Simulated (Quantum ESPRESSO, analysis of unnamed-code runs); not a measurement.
# V_Cl in LiCl (Fm-3m): configuration coordinates (+1/0) (Quantum ESPRESSO), part 2 of 2

How strongly does a change of charge (+1/0) at V_Cl couple to the lattice of LiCl (Fm-3m)? Model: a cell of 54 host atoms with 1 Cl taken out.

Quantum ESPRESSO 7.5; Quantum ESPRESSO plane-wave DFT, LDA, GBRV 1.5 LDA potentials; two charge states of a defect supercell and the line between their minima.

So far: Starting point; Relaxation at charge +1; Relaxation at charge 0.

**3. Relaxation at charge 0 (continued)**

Level of this step: Quantum ESPRESSO plane-wave DFT, LDA, GBRV 1.5 LDA potentials; relaxation of all atoms of a defect supercell at fixed charge in a uniform background (Quantum ESPRESSO).

Levels next to the filling edge at the end (bands from 1, the run's own zero):

```csv
spin,band,energy (eV),filled by count
up,128,1.928,yes
up,129,2.132,yes
up,130,2.132,yes
up,131,2.133,yes
up,132,6.198,yes
up,133,8.790,no
up,134,9.004,no
up,135,9.005,no
up,136,9.006,no
up,137,9.027,no
down,127,1.930,yes
down,128,1.931,yes
down,129,2.135,yes
down,130,2.135,yes
down,131,2.136,yes
down,132,7.013,no
down,133,8.796,no
down,134,9.021,no
down,135,9.022,no
down,136,9.022,no
```

First to last step the energy falls by 0.050 eV; the largest move, 0.06 Å, is that of Cl31.

**4. Single points along the line**

The straight line between the two minima reduces the change of structure to one coordinate; points past both ends test how harmonic the wells are.

R(λ) = R₀ + λ (R₁ − R₀), centre of mass held: λ = 0 is the minimum of charge 0, λ = 1 that of charge +1. One of the runs, charge +1 at λ = 0:

pw.in

```
&CONTROL
  calculation = 'scf'
  prefix = 'pwscf'
  outdir = './tmp'
  pseudo_dir = './pseudo'
  tprnfor = .true.
  disk_io = 'low'
/
&SYSTEM
  ibrav = 0
  nat = 53
  ntyp = 2
  ecutwfc = 45
  ecutrho = 360
  nbnd = 139
  occupations = 'smearing'
  smearing = 'fd'
  degauss = 0.00073499
  tot_charge = 1
  nosym = .true.
/
&ELECTRONS
  conv_thr = 5d-08
  electron_maxstep = 100
  mixing_beta = 0.5
  startingpot = 'file'
  startingwfc = 'file'
/
ATOMIC_SPECIES
Li     6.9400 li_lda_v1.4.uspp.F.UPF
Cl    35.4500 cl_lda_v1.4.uspp.F.UPF
CELL_PARAMETERS angstrom
   0.0000000000    7.4438478534    7.4438478534
   7.4438478534    0.0000000000    7.4438478534
   7.4438478534    7.4438478534    0.0000000000
ATOMIC_POSITIONS crystal
Li    -0.0001948280    0.0006841834   -0.0006313507
Cl     0.1664912622    0.1669284503    0.1662426212
[... 25 atom lines left out ...]
Li     0.3332717394    0.3329247251    0.6668268189
[... 3 atom lines left out ...]
Li     0.3324165563    0.6671437647    0.3335443405
[... 1 atom line left out ...]
Li     0.3331203803    0.6671037727    0.6666777503
[... 9 atom lines left out ...]
Li     0.6662483692    0.3336874243    0.3326420758
[... 1 atom line left out ...]
Li     0.6669444808    0.3335787655    0.6667154055
[... 3 atom lines left out ...]
Li     0.6668350955    0.6672010504    0.3329443419
[... 2 atom lines left out ...]
Cl     0.8329134266    0.8335653917    0.8330468341
K_POINTS gamma
```

On the command line:

```console
$ OMP_NUM_THREADS=1 mpirun -n 4 pw.x -in pw.in > pw.out
```

Log:

```text
[shortened: banners, details of potentials and solvers, and blank lines are left out]
[banner, memory and clock lines left out]
     gamma-point specific algorithms are used
     bravais-lattice index     =            0
     lattice parameter (alat)  =      19.8935  a.u.
     unit-cell volume          =    5566.9723 (a.u.)^3
     number of atoms/cell      =           53
     number of atomic types    =            2
     number of electrons       =       262.00
     number of Kohn-Sham states=          139
     kinetic-energy cutoff     =      45.0000  Ry
     charge density cutoff     =     360.0000  Ry
     scf convergence threshold =      5.0E-08
     mixing beta               =       0.5000
     number of iterations used =            8  plain     mixing
     Exchange-correlation=  SLA  PZ   NOGX NOGC
                           (   1   1   0   0   0   0   0)
     crystal axes: (cart. coord. in units of alat)
               a(1) = (   0.000000   0.707107   0.707107 )
[...]
The initial density is read from file :
     ./tmp/pwscf.save/charge-density
     Self-consistent Calculation
     iteration #  1     ecut=    45.00 Ry     beta= 0.50
     total energy              =   -1257.91845124 Ry
     estimated scf accuracy    <      14.60670435 Ry
     iteration #  2     ecut=    45.00 Ry     beta= 0.50
[...]
total energy              =   -1258.89649551 Ry
     estimated scf accuracy    <       0.00000008 Ry
     iteration # 14     ecut=    45.00 Ry     beta= 0.50
[...]
k = 0.0000 0.0000 0.0000 ( 14238 PWs)   bands (ev):
   -40.6795 -40.6776 -40.6767 -40.6754 -40.6751 -40.6745 -40.0460 -40.0438
[...]
the Fermi energy is     2.9970 ev
!    total energy              =   -1258.89649553 Ry
     estimated scf accuracy    <          9.9E-10 Ry
[...]
convergence has been achieved in  14 iterations
     Forces acting on atoms (cartesian axes, Ry/au):
     atom    1 type  1   force =    -0.00008740    0.00010417   -0.00017324
[...]
Total force =     0.093970     Total SCF correction =     0.000081
```

Energies over each state's relaxed minimum (eV):

```csv
λ,Q (amu½ Å),charge +1,charge 0
-0.5,-0.998,1.5325,0.1337
0,0.000,0.6881,0.0000
0.33,0.659,0.3142,0.0527
0.67,1.338,0.0792,0.2205
1,1.997,0.0000,0.4955
1.5,2.995,0.1826,1.1394
```

**5. Configuration-coordinate diagram**

Each curve is fitted by a parabola E = ½ Ω² Q² through its minimum; S = relaxation energy / ħΩ.

ΔQ = 1.997 amu½ Å, ΔR = 0.633 Å, modal mass 10.0 amu.

```csv
state,ħΩ (meV),relaxation energy (eV),S,largest miss (meV)
charge +1,37.9,0.688,18.18,11.7
charge 0,32.5,0.495,15.24,9.0
```

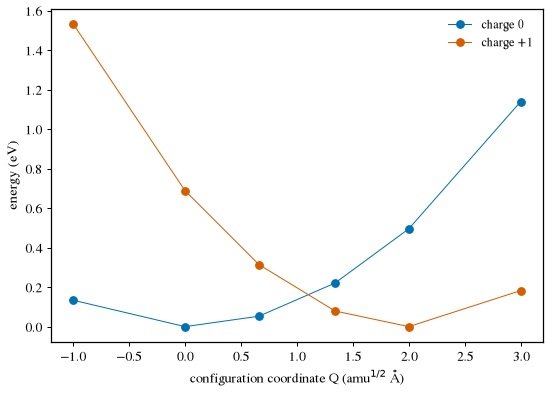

The computed points of both states, each from its own minimum.

**6. Results**

```
ΔQ                                 : 2.00 amu½ Å
relaxation energy of charge plus 1 : 0.69 eV
relaxation energy of charge 0      : 0.50 eV
Huang–Rhys factor of charge 0      : 15.2
```

In words: The change of charge moves the atoms by ΔQ = 2.00 amu½ Å, and the cell's lattice takes up 0.69 eV (charge +1) and 0.50 eV (charge 0). From the minimum of charge 0 to that of charge +1 the largest moves are 0.24 to 0.25 Å, by 6 Li atoms, 2.5 Å from the defect's centre. These are differences at fixed charge from uncorrected cell energies; ions beyond the cell can't answer, so in an ionic host they are too small. No level is placed here, since that needs the host's edges and a correction. Limits: one start from small random displacements, which can miss a deeper distorted minimum; one cell of 53 atoms at the zone centre, images 10.5 Å apart; that one point can miss the host's band edges, so a level near an edge may be bound by the sampling alone; LDA makes the gap too small and tends to spread out bound carriers.

[Logs are printed without paths, hosts, clocks, repeated set-up lines and the standing remarks that a program may print on its own settings, such as how far it seeks lower states.]

[Hosts, paths, dates, database ids (printed as entryN), source tags and the programs' standing remarks are cut or masked in the printed files.]
